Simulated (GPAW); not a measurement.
Consider Pd (Palladium, Fm-3m).

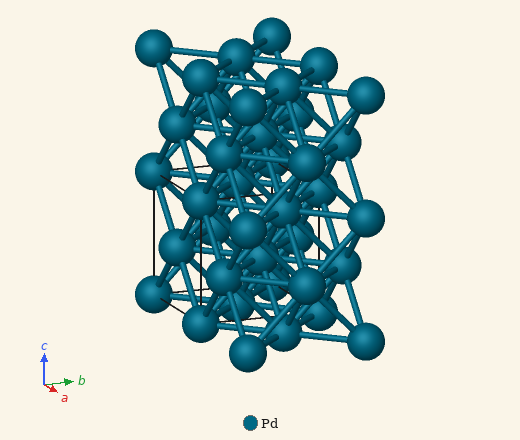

The structure (palladium blue). 2×1×2 conventional cells are drawn. Some periodic images of atoms are drawn too.

```
Pd
1.0
     0.00000    1.94650    1.94650
     1.94650    0.00000    1.94650
     1.94650    1.94650    0.00000
Pd
1
Direct
  0.00000 0.00000 0.00000
```

Absorber: atom 1, with 12 Pd at 2.75 Å (cuboctahedral, site symmetry m-3m). Method: GPAW, PBE, excited-electron core hole (neutral cell), 8-atom cell with 5.5 Å between holes, 7×7×7 k points, dipole transitions, Gaussian full width 2.25 eV up to 4 eV, rising linearly to 3.5 eV at 25 eV.

Q: What does the Pd L₃ edge look like?

Main maxima up to 30 eV above the zero (height): 2.4 eV (0.78), 12.8 eV (1.39), 21.4 eV (1.23) and 28.2 eV (1.53). At an L edge the dipole rule selects empty d (and weakly s) states on the absorber, and this run shows no strong white line at the onset; the kept electron can fill the absorber's last d holes, so the method may weaken a line that a measurement shows. 

The Pd L₃ spectrum (energy from the lowest empty level; intensity scaled to a mean of 1 over the first 20 eV):

| E (eV) | intensity |
| --- | --- |
| -2.0 | 0.01 |
| -0.5 | 0.15 |
| 1.0 | 0.61 |
| 2.5 | 0.78 |
| 4.0 | 0.73 |
| 5.5 | 0.65 |
| 7.0 | 0.86 |
| 8.5 | 1.00 |
| 10.0 | 1.07 |
| 11.5 | 1.33 |
| 13.0 | 1.39 |
| 14.5 | 1.37 |
| 16.0 | 1.28 |
| 17.5 | 1.07 |
| 19.0 | 0.94 |
| 20.5 | 1.16 |
| 22.0 | 1.18 |
| 23.5 | 0.89 |
| 25.0 | 0.92 |
| 26.5 | 1.31 |
| 28.0 | 1.53 |
| 29.5 | 1.42 |
| 31.0 | 1.12 |

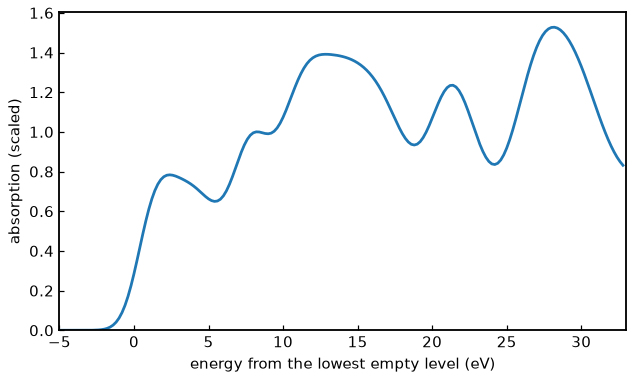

The Pd L₃ edge.

Only the L₃ part is meant: spin–orbit coupling of the core level isn't computed and the L₂ copy isn't added. The script folds with a Gaussian, whereas the core hole's own line is a Lorentzian, so the onset is too steep and the first peak too high. The holes are only 5.5 Å apart, so the shape is probably not converged with cell size; no larger cell was run here. Lifetime broadening is put in by hand, and intensities beyond about 20 eV depend on it and on the partial waves. The structure is a published determination, not relaxed.

What the underlying runs cost (GPAW, PBE, Pd, cutoff 430 eV), all on 4 MPI ranks of Arm Neoverse V1, shared host:

| run | atoms | k-mesh | spectrum's k-mesh | empty bands | core hole | wall time |
| --- | --- | --- | --- | --- | --- | --- |
| SCF | 1 | 11×11×11 | – | – | – | 7.7 s |
| core-level spectrum | 8 | 5×5×5 | 7×7×7 | 113 | XCH | 83 s |

[Banner, clock and machine lines of the logs are left out without a mark of their own.]

[Logs are printed without paths, hosts, clocks, repeated set-up lines and the standing remarks that a program may print on its own settings, such as how far it seeks lower states.]

[Hosts, paths, dates, database ids (printed as entryN), source tags and the programs' standing remarks are cut or masked in the printed files.]

[Lists of maxima count a maximum above −3 eV only where it reaches 4 % of the highest in the window and stands out from its surroundings by 2 % of it (1.5 % where it reaches 55 %); shoulders and weaker maxima are passed over, and of the rest the first, up to two pre-edge ones and the few strongest are named.]
